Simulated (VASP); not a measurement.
# MgO: band edges, masses and strain, part 4 of 7

Aim: the gap of MgO, the masses at its band edges and their response to strain. The start is a computed cell from the Materials Project.

VASP 6.6.1, plane waves and PAW; the level of theory is named at each step.

So far, least gap on mesh and path (eV): step 3 (bands on a dense mesh) 2.92; step 6 (k-mesh 10×10×10, points per path segment 16) 2.92.

**8. Bands of the strained cell, strain hydrostatic -0.5 %**

Level of this step: PBEsol; plane waves and PAW (Mg, O) (VASP).

The gap is read at the strained, relaxed geometry.

File INCAR:

```
SYSTEM = MgO
PREC = Accurate
ENCUT = 520
EDIFF = 1E-06
NELM = 100
ISMEAR = 0
SIGMA = 0.02
LREAL = .FALSE.
ALGO = Normal
GGA = PS
NBANDS = 16
LORBIT = 11
LWAVE = .FALSE.
LCHARG = .FALSE.
KPAR = 4
ISIF = 2
```

File POSCAR:

```
MgO
1.0
    2.9233308472      0.0000000000      0.0000000000
   -1.4616654236      2.5316787771      0.0000000000
    0.0000000000      0.0000000000      2.6662816000
Mg O
1 1
Direct
    0.0000000000      0.0000000000      0.0000000000
    0.3333333330      0.6666666670      0.5000000000
```

File KPOINTS:

```
Automatic mesh
0
Gamma
10 10 10
0 0 0
```

File KPOINTS_OPT:

```
Line mode
16
Line-mode
Reciprocal
  0.00000000   0.00000000   0.00000000 GAMMA
  0.50000000   0.00000000   0.00000000 M

  0.50000000   0.00000000   0.00000000 M
  0.33333333   0.33333333   0.00000000 K

  0.33333333   0.33333333   0.00000000 K
  0.00000000   0.00000000   0.00000000 GAMMA

  0.00000000   0.00000000   0.00000000 GAMMA
  0.00000000   0.00000000   0.50000000 A

  0.00000000   0.00000000   0.50000000 A
  0.50000000   0.00000000   0.50000000 L

  0.50000000   0.00000000   0.50000000 L
  0.33333333   0.33333333   0.50000000 H

  0.33333333   0.33333333   0.50000000 H
  0.00000000   0.00000000   0.50000000 A

  0.50000000   0.00000000   0.50000000 L
  0.50000000   0.00000000   0.00000000 M

  0.33333333   0.33333333   0.00000000 K
  0.33333333   0.33333333   0.50000000 H
```

Potentials, in the order of the species: Mg and O (PBE family, release 64).

Run with:

```
$ mpirun -np 4 vasp_std
```

The log of the run:

```text
[... set-up lines as in an earlier step ...]
 entering main loop
       N       E                     dE             d eps       ncg     rms          rms(c)
DAV:   1     0.156774746343E+02    0.15677E+02   -0.42889E+03  3016   0.444E+02
DAV:   2    -0.127986478327E+02   -0.28476E+02   -0.27644E+02  3616   0.113E+02
DAV:   3    -0.133894581252E+02   -0.59081E+00   -0.59055E+00  3304   0.132E+01
DAV:   4    -0.133908735878E+02   -0.14155E-02   -0.14154E-02  3544   0.714E-01
DAV:   5    -0.133908778552E+02   -0.42674E-05   -0.42674E-05  3320   0.370E-02    0.683E+00
DAV:   6    -0.118865443930E+02    0.15043E+01   -0.75898E+00  3016   0.107E+01    0.229E+00
DAV:   7    -0.118475690410E+02    0.38975E-01   -0.70675E-02  3352   0.165E+00    0.137E+00
DAV:   8    -0.118234430318E+02    0.24126E-01   -0.40728E-02  3144   0.147E+00    0.330E-01
DAV:   9    -0.118226768695E+02    0.76616E-03   -0.90940E-04  3448   0.157E-01    0.185E-01
DAV:  10    -0.118224955582E+02    0.18131E-03   -0.53636E-04  3248   0.142E-01    0.118E-02
DAV:  11    -0.118224962103E+02   -0.65212E-06   -0.15028E-05  3368   0.173E-02    0.313E-03
DAV:  12    -0.118224970601E+02   -0.84971E-06   -0.37655E-07  2232   0.374E-03
   1 F= -.11822497E+02 E0= -.11822497E+02  d E =-.221525E-43
 Start KPOINTS_OPT (optional k-point list driver)
k-point batch [1-84\144]
       N       E                     dE             ncg
DAV:   1     0.909956979832E+03   -0.19193E+05     2968
DAV:   2    -0.143987681223E+04   -0.23498E+04     3632
DAV:   3    -0.149288935647E+04   -0.53013E+02     3232
DAV:   4    -0.149301143543E+04   -0.12208E+00     3528
DAV:   5    -0.149301183220E+04   -0.39677E-03     3304
DAV:   6    -0.149301183382E+04   -0.16181E-05     3384
DAV:   7    -0.149301183383E+04   -0.15585E-07     2568
k-point batch [85-144\144]
       N       E                     dE             ncg
DAV:   1     0.831731792118E+04   -0.22904E+05     2136
DAV:   2     0.672482303353E+04   -0.15925E+04     2632
DAV:   3     0.669509299014E+04   -0.29730E+02     2352
DAV:   4     0.669502544778E+04   -0.67542E-01     2456
DAV:   5     0.669502523050E+04   -0.21729E-03     2504
DAV:   6     0.669502522967E+04   -0.82449E-06     2256
```

Run time: 4.2 s. Hardware: 4 MPI ranks of Intel Xeon 6975P-C (Granite Rapids), shared host; peak memory 0.64 GiB.

OUTCAR, selected parts (step 8):

```text
   NELECT =       8.0000    total number of electrons

 E-fermi :   3.4825

 k-point     1 :       0.0000    0.0000    0.0000
  band No.  band energies     occupation
      1     -14.1541      2.00000
      2       2.6795      2.00000
      3       2.6795      2.00000
      4       2.8896      2.00000
      5       6.3308      0.00000
      6      15.0399      0.00000
      7      18.8720      0.00000
      8      18.8720      0.00000
      9      23.1167      0.00000
    ...

  Total       -0.2979314     -0.2979314     -0.2667666      0.0000000     -0.0000000      0.0000000
  in kB      -24.1899097    -24.1899097    -21.6595514      0.0000000     -0.0000000      0.0000000
  external PRESSURE =     -23.3464569 kB  Pullay stress =       0.0000000 kB

 POSITION                                       TOTAL-FORCE (eV/Angst)
 -----------------------------------------------------------------------------------
      0.00000      0.00000      0.00000        -0.000000      0.000000      0.000000
     -0.00000      1.68779      1.33314         0.000000     -0.000000      0.000000
 -----------------------------------------------------------------------------------
    total drift:                                0.000002     -0.000001     -0.000000

  FREE ENERGIE OF THE ION-ELECTRON SYSTEM (eV)
  ---------------------------------------------------
  free  energy   TOTEN  =       -11.8224970601 eV

  energy  without entropy=      -11.8224970601  energy(sigma->0) =      -11.82249706

[... 9 parts as in an earlier step ...]

[... 8 further parts left out ...]
```

Numbers from this step:

```
bands                             : 16
Fermi energy                      : 3.482 eV
pressure                          : -2.335 GPa
least gap on mesh and path        : 3.032 eV
least direct gap on mesh and path : 3.441 eV
valence top at k                  : 0.3333, 0.3333, 0
```

Electronic bands along the path, in eV, zero at the valence-band top; v1 is the highest filled band, c1 the lowest empty one:

```
    point     v3     v2     v1    c1     c2
        Γ  -0.62  -0.62  -0.41  3.03  11.74
        M  -5.01  -1.35  -0.05  6.54  10.64
        K  -3.79  -3.78   0.00  8.41  11.39
        Γ  -0.62  -0.62  -0.41  3.03  11.74
        A  -5.48  -0.10  -0.10  8.29   9.05
        L  -3.81  -3.45  -0.85  5.74  11.37
        H  -3.60  -2.56  -2.55  6.24  10.59
        A  -5.48  -0.10  -0.10  8.29   9.05
jump to L  -3.81  -3.45  -0.85  5.74  11.37
        M  -5.01  -1.35  -0.05  6.54  10.64
jump to K  -3.79  -3.78   0.00  8.41  11.39
        H  -3.60  -2.56  -2.55  6.24  10.59
```

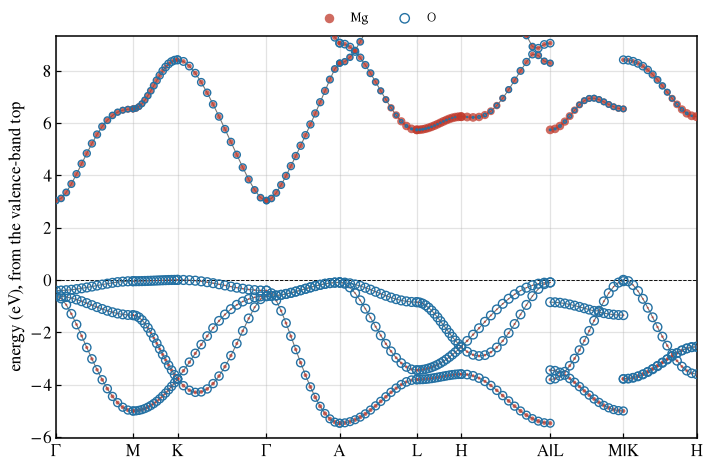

Electronic bands along the path; dots are coloured as in the legend, and their area grows with the weight.

Between step 6 and this run (strain hydrostatic -0.5 %) the value for the least gap on mesh and path moves from 2.92 eV to 3.03 eV.

**9. Strained cell, atoms relaxed, strain hydrostatic 0.5 %**

INCAR, as its differences from that of step 8:

```diff
@@ -10,3 +10,3 @@
 GGA = PS
-NBANDS = 16
+NBANDS = 10
 LORBIT = 11
@@ -15,2 +15,5 @@
 KPAR = 4
+IBRION = 2
+NSW = 30
 ISIF = 2
+EDIFFG = -0.003
```

File POSCAR:

```
MgO
1.0
    2.9527110568      0.0000000000      0.0000000000
   -1.4763555284      2.5571227849      0.0000000000
    0.0000000000      0.0000000000      2.6930784000
Mg O
1 1
Direct
    0.0000000000      0.0000000000      0.0000000000
    0.3333333330      0.6666666670      0.5000000000
```

KPOINTS is that of step 8.

Run with:

```
$ mpirun -np 4 vasp_std
```

The log of the run:

```text
[... set-up lines as in an earlier step ...]
 entering main loop
       N       E                     dE             d eps       ncg     rms          rms(c)
DAV:   1     0.137899327661E+02    0.13790E+02   -0.46910E+03  1936   0.710E+02
DAV:   2    -0.127152676209E+02   -0.26505E+02   -0.25593E+02  1898   0.136E+02
DAV:   3    -0.133692458819E+02   -0.65398E+00   -0.65351E+00  2024   0.199E+01
DAV:   4    -0.133708096886E+02   -0.15638E-02   -0.15638E-02  1868   0.111E+00
[...]
DAV:  10    -0.118069504328E+02    0.17153E-03   -0.76621E-04  1774   0.235E-01    0.147E-02
DAV:  11    -0.118069495600E+02    0.87279E-06   -0.11116E-05  1816   0.222E-02    0.611E-03
DAV:  12    -0.118069504363E+02   -0.87631E-06   -0.63513E-07   998   0.698E-03
   1 F= -.11806950E+02 E0= -.11806950E+02  d E =-.118070E+02
[...]
reached required accuracy - stopping structural energy minimisation
```

The job ended after 2.2 s (4 MPI ranks; peak memory 0.57 GiB).

From OUTCAR (step 9):

```text
  Total       -0.7589495     -0.7589495     -0.8551816      0.0000000      0.0000000      0.0000000
  in kB      -59.8001013    -59.8001012    -67.3825451      0.0000000      0.0000000      0.0000000
  external PRESSURE =     -62.3275825 kB  Pullay stress =       0.0000000 kB

 POSITION                                       TOTAL-FORCE (eV/Angst)
 -----------------------------------------------------------------------------------
      0.00000      0.00000      0.00000        -0.000000      0.000000      0.000000
     -0.00000      1.70475      1.34654         0.000000      0.000000      0.000000
 -----------------------------------------------------------------------------------
    total drift:                                0.000002     -0.000001     -0.000000

  FREE ENERGIE OF THE ION-ELECTRON SYSTEM (eV)
  ---------------------------------------------------
  free  energy   TOTEN  =       -11.8069504363 eV

  energy  without entropy=      -11.8069504363  energy(sigma->0) =      -11.80695044

[... 2 parts as in an earlier step ...]

[... 2 further parts left out ...]
[key lines of the parts left out:]
E-fermi :   3.2367
```

The forces vanish from the start, and no atom moves.

**10. Bands of the strained cell, strain hydrostatic 0.5 %**

INCAR, as its differences from that of step 9:

```diff
@@ -10,3 +10,3 @@
 GGA = PS
-NBANDS = 10
+NBANDS = 16
 LORBIT = 11
@@ -15,5 +15,2 @@
 KPAR = 4
-IBRION = 2
-NSW = 30
 ISIF = 2
-EDIFFG = -0.003
```

POSCAR is that of step 9.

KPOINTS is that of step 9.

KPOINTS_OPT is that of step 8.

Run with:

```
$ mpirun -np 4 vasp_std
```

The log of the run:

```text
[... set-up lines as in an earlier step ...]
 entering main loop
       N       E                     dE             d eps       ncg     rms          rms(c)
DAV:   1     0.161208017758E+02    0.16121E+02   -0.41984E+03  3016   0.442E+02
DAV:   2    -0.127423045750E+02   -0.28863E+02   -0.28098E+02  3624   0.113E+02
DAV:   3    -0.133693762693E+02   -0.62707E+00   -0.62684E+00  3304   0.133E+01
DAV:   4    -0.133708107174E+02   -0.14344E-02   -0.14344E-02  3544   0.723E-01
[...]
DAV:  10    -0.118069490995E+02    0.22137E-03   -0.61045E-04  3232   0.152E-01    0.129E-02
DAV:  11    -0.118069495375E+02   -0.43802E-06   -0.17373E-05  3344   0.182E-02    0.338E-03
DAV:  12    -0.118069505044E+02   -0.96685E-06   -0.46936E-07  2400   0.402E-03
   1 F= -.11806951E+02 E0= -.11806951E+02  d E =-.782816E-77
 Start KPOINTS_OPT (optional k-point list driver)
k-point batch [1-84\144]
       N       E                     dE             ncg
DAV:   1     0.778283318684E+03   -0.19864E+05     2960
DAV:   2    -0.154780943135E+04   -0.23261E+04     3544
DAV:   3    -0.160081501328E+04   -0.53006E+02     3232
DAV:   4    -0.160094444243E+04   -0.12943E+00     3488
DAV:   5    -0.160094488082E+04   -0.43839E-03     3288
DAV:   6    -0.160094488266E+04   -0.18479E-05     3384
DAV:   7    -0.160094488269E+04   -0.21664E-07     2520
k-point batch [85-144\144]
       N       E                     dE             ncg
DAV:   1     0.846048187163E+04   -0.22444E+05     2120
DAV:   2     0.686978593293E+04   -0.15907E+04     2712
DAV:   3     0.683802622609E+04   -0.31760E+02     2360
DAV:   4     0.683795017620E+04   -0.76050E-01     2560
DAV:   5     0.683794992165E+04   -0.25455E-03     2328
DAV:   6     0.683794992066E+04   -0.98659E-06     2344
```

Run time: 4.6 s. Hardware: 4 MPI ranks; peak memory 0.64 GiB.

OUTCAR, selected parts (step 10):

```text
  Total       -0.7607160     -0.7607160     -0.8571141      0.0000000      0.0000000      0.0000000
  in kB      -59.9392918    -59.9392918    -67.5348155      0.0000000      0.0000000      0.0000000
  external PRESSURE =     -62.4711330 kB  Pullay stress =       0.0000000 kB

 POSITION                                       TOTAL-FORCE (eV/Angst)
 -----------------------------------------------------------------------------------
      0.00000      0.00000      0.00000         0.000000      0.000000      0.000000
     -0.00000      1.70475      1.34654        -0.000000      0.000000      0.000000
 -----------------------------------------------------------------------------------
    total drift:                                0.000002     -0.000001     -0.000000

  FREE ENERGIE OF THE ION-ELECTRON SYSTEM (eV)
  ---------------------------------------------------
  free  energy   TOTEN  =       -11.8069505044 eV

  energy  without entropy=      -11.8069505044  energy(sigma->0) =      -11.80695050

[... 2 parts as in an earlier step ...]

[... 1 further part left out ...]
[key lines of the parts left out:]
E-fermi :   3.3244
```

The run ends at a pressure of -6.25 GPa.

**11. Strained cell, atoms relaxed, strain along x -0.5 %**

INCAR, as its differences from that of step 10:

```diff
@@ -10,3 +10,3 @@
 GGA = PS
-NBANDS = 16
+NBANDS = 10
 LORBIT = 11
@@ -15,2 +15,5 @@
 KPAR = 4
+IBRION = 2
+NSW = 30
 ISIF = 2
+EDIFFG = -0.003
```

File POSCAR:

```
MgO
1.0
    2.9233308472      0.0000000000      0.0000000000
   -1.4616654236      2.5444007810      0.0000000000
    0.0000000000      0.0000000000      2.6796800000
Mg O
1 1
Direct
    0.0000000000      0.0000000000      0.0000000000
    0.3333333330      0.6666666670      0.5000000000
```

KPOINTS is that of step 10.

Run with:

```
$ mpirun -np 4 vasp_std
```

The log of the run:

```text
[... set-up lines as in an earlier step ...]
 entering main loop
       N       E                     dE             d eps       ncg     rms          rms(c)
DAV:   1     0.141405424187E+02    0.14141E+02   -0.46067E+03  4304   0.709E+02
DAV:   2    -0.127814704010E+02   -0.26922E+02   -0.26151E+02  4152   0.139E+02
DAV:   3    -0.133831753529E+02   -0.60170E+00   -0.60127E+00  4452   0.192E+01
DAV:   4    -0.133846187137E+02   -0.14434E-02   -0.14433E-02  4114   0.105E+00
[...]
DAV:  10    -0.118186479074E+02    0.16248E-03   -0.75202E-04  3934   0.230E-01    0.138E-02
DAV:  11    -0.118186470764E+02    0.83103E-06   -0.10988E-05  4060   0.228E-02    0.577E-03
DAV:  12    -0.118186477432E+02   -0.66678E-06   -0.54182E-07  2166   0.665E-03
   1 F= -.11818648E+02 E0= -.11818648E+02  d E =-.118186E+02
[...]
reached required accuracy - stopping structural energy minimisation
```

Elapsed: 3.6 s, on 4 MPI ranks; peak memory 0.65 GiB.

OUTCAR, selected parts (step 11):

```text
  Total       -0.3319161     -0.4800816     -0.5837948      0.0000000      0.0000000      0.0000000
  in kB      -26.6804071    -38.5903953    -46.9271748      0.0000000      0.0000000      0.0000000
  external PRESSURE =     -37.3993257 kB  Pullay stress =       0.0000000 kB

 POSITION                                       TOTAL-FORCE (eV/Angst)
 -----------------------------------------------------------------------------------
      0.00000      0.00000      0.00000         0.000000     -0.000088      0.000000
     -0.00000      1.69627      1.33984        -0.000000      0.000088      0.000000
 -----------------------------------------------------------------------------------
    total drift:                                0.000002     -0.000014     -0.000000

  FREE ENERGIE OF THE ION-ELECTRON SYSTEM (eV)
  ---------------------------------------------------
  free  energy   TOTEN  =       -11.8186477432 eV

  energy  without entropy=      -11.8186477432  energy(sigma->0) =      -11.81864774

[... 1 part as in an earlier step ...]

[... 3 further parts left out ...]
[key lines of the parts left out:]
E-fermi :   3.3393
```

The run keeps the 4 symmetry operations of its start, so it cannot find a distortion of lower symmetry.

Hardly anything moved in the relaxation; the energy changed by under 0.2 meV an atom.

**12. Bands of the strained cell, strain along x -0.5 %**

INCAR, as its differences from that of step 11:

```diff
@@ -10,3 +10,3 @@
 GGA = PS
-NBANDS = 10
+NBANDS = 16
 LORBIT = 11
@@ -15,5 +15,2 @@
 KPAR = 4
-IBRION = 2
-NSW = 30
 ISIF = 2
-EDIFFG = -0.003
```

POSCAR is that of step 11.

KPOINTS is that of step 11.

File KPOINTS_OPT:

```
Line mode
16
Line-mode
Reciprocal
  0.00000000   0.00000000   0.00000000 GAMMA
 -0.66500417   0.33250208   0.00000000 X

 -0.66500417   0.33250208   0.00000000 X
 -0.50000000   0.00000000   0.00000000 S

 -0.50000000   0.00000000   0.00000000 S
 -0.50000000   0.00000000   0.50000000 R

 -0.50000000   0.00000000   0.50000000 R
 -0.66500417   0.33250208   0.50000000 A

 -0.66500417   0.33250208   0.50000000 A
  0.00000000   0.00000000   0.50000000 Z

  0.00000000   0.00000000   0.50000000 Z
  0.00000000   0.00000000   0.00000000 GAMMA

  0.00000000   0.00000000   0.00000000 GAMMA
  0.00000000  -0.50000000   0.00000000 Y

  0.00000000  -0.50000000   0.00000000 Y
 -0.33499583  -0.33250208   0.00000000 X1

 -0.33499583  -0.33250208   0.00000000 X1
 -0.33499583  -0.33250208   0.50000000 A1

 -0.33499583  -0.33250208   0.50000000 A1
  0.00000000  -0.50000000   0.50000000 T

  0.00000000  -0.50000000   0.50000000 T
  0.00000000  -0.50000000   0.00000000 Y

  0.00000000   0.00000000   0.50000000 Z
  0.00000000  -0.50000000   0.50000000 T
```

Run with:

```
$ mpirun -np 4 vasp_std
```

The log of the run:

```text
[... set-up lines as in an earlier step ...]
 entering main loop
       N       E                     dE             d eps       ncg     rms          rms(c)
DAV:   1     0.164589616980E+02    0.16459E+02   -0.42046E+03  6624   0.442E+02
DAV:   2    -0.127828766723E+02   -0.29242E+02   -0.28458E+02  8056   0.115E+02
DAV:   3    -0.133832279831E+02   -0.60035E+00   -0.60011E+00  7272   0.132E+01
DAV:   4    -0.133846195339E+02   -0.13916E-02   -0.13915E-02  7904   0.713E-01
[...]
DAV:  10    -0.118186470498E+02    0.20048E-03   -0.56811E-04  7256   0.146E-01    0.124E-02
DAV:  11    -0.118186471175E+02   -0.67648E-07   -0.16425E-05  7544   0.180E-02    0.325E-03
DAV:  12    -0.118186478024E+02   -0.68497E-06   -0.37717E-07  5208   0.373E-03
   1 F= -.11818648E+02 E0= -.11818648E+02  d E =-.752820E-61
 Start KPOINTS_OPT (optional k-point list driver)
k-point batch [1-186\192]
       N       E                     dE             ncg
DAV:   1     0.158915894352E+04   -0.55676E+05     6456
DAV:   2    -0.358337003542E+04   -0.51725E+04     8192
DAV:   3    -0.369529073847E+04   -0.11192E+03     7192
DAV:   4    -0.369555020419E+04   -0.25947E+00     7744
DAV:   5    -0.369555105129E+04   -0.84710E-03     7448
DAV:   6    -0.369555105464E+04   -0.33493E-05     7400
DAV:   7    -0.369555105469E+04   -0.44308E-07     5752
k-point batch [187-192\192]
       N       E                     dE             ncg
DAV:   1     0.590890999445E+05   -0.22324E+04      200
DAV:   2     0.589280881289E+05   -0.16101E+03      248
DAV:   3     0.589248219161E+05   -0.32662E+01      256
DAV:   4     0.589248141102E+05   -0.78059E-02      256
DAV:   5     0.589248140846E+05   -0.25577E-04      288
DAV:   6     0.589248140845E+05   -0.98713E-07      240
```

The job ended after 7.8 s (4 MPI ranks; peak memory 0.79 GiB; 27 s of CPU time).

OUTCAR, selected parts (step 12):

```text
  Total       -0.3335034     -0.4816476     -0.5854826      0.0000000      0.0000000      0.0000000
  in kB      -26.8080006    -38.7162763    -47.0628432      0.0000000      0.0000000      0.0000000
  external PRESSURE =     -37.5290400 kB  Pullay stress =       0.0000000 kB

 POSITION                                       TOTAL-FORCE (eV/Angst)
 -----------------------------------------------------------------------------------
      0.00000      0.00000      0.00000        -0.000000     -0.000099      0.000000
     -0.00000      1.69627      1.33984         0.000000      0.000099      0.000000
 -----------------------------------------------------------------------------------
    total drift:                                0.000002      0.000004     -0.000000

  FREE ENERGIE OF THE ION-ELECTRON SYSTEM (eV)
  ---------------------------------------------------
  free  energy   TOTEN  =       -11.8186478024 eV

  energy  without entropy=      -11.8186478024  energy(sigma->0) =      -11.81864780

[... 1 part as in an earlier step ...]

[... 2 further parts left out ...]
[key lines of the parts left out:]
E-fermi :   3.4269
```

Within 0.02 Å the cell has space group P-6m2; at a tight tolerance a small distortion makes it Amm2.

(Continued in part 5 of 7.)

[Lines on the potential files, build, host, timing and source positions are cut from VASP's logs without a mark.]

[Logs are printed without paths, hosts, clocks, repeated set-up lines and the standing remarks that a program may print on its own settings, such as how far it seeks lower states.]

[Hosts, paths, dates, database ids (printed as entryN), source tags and the programs' standing remarks are cut or masked in the printed files.]

[In band tables of VASP the shares of atoms and orbitals are scaled to a sum of 1 inside the atoms' spheres.]
